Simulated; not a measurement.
# Counting the atoms in a cell of Si₇Ge

Si₇Ge, cubic, space group P4̄3m (No. 215), with a = 5.459 Å. This is the relaxed structure, by PBEsol.

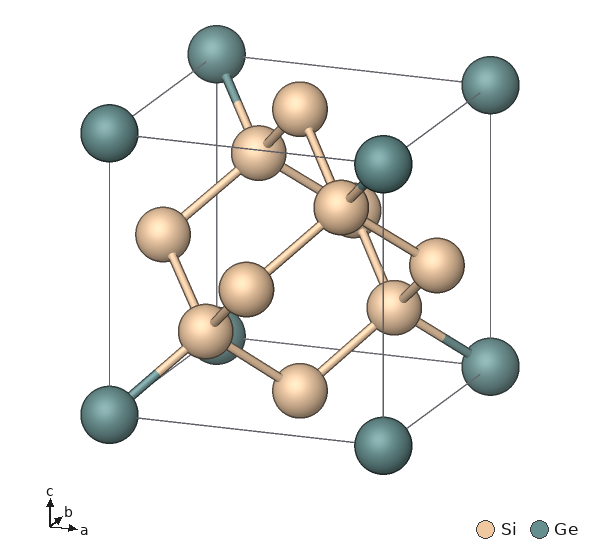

The picture shows more atoms than one cell owns: a corner is shared by eight cells, an edge by four and a face by two. That gives:

```
element        place  drawn  share of each  atoms
     Si    on a face      6            1/2      3
     Si       inside      4              1      4
     Ge  at a corner      8            1/8      1
```

So the cell holds 7 Si and 1 Ge, which is one formula unit of Si₇Ge.

Its volume is 162.68 Å³ and the atoms in it weigh 269.23 u, so the density is 269.23 × 1.6605 / 162.68 = 2.75 g/cm³.

Whether Si₇Ge takes this structure at room conditions isn't tested here.

The run (cell relaxation, PBEsol, Si7Ge, 8 atoms, k-mesh 5×5×5, cutoff 420 eV) took 3.2 s on 4 threads of Intel Xeon Platinum 8375C at 2.90GHz (Ice Lake), shared host.
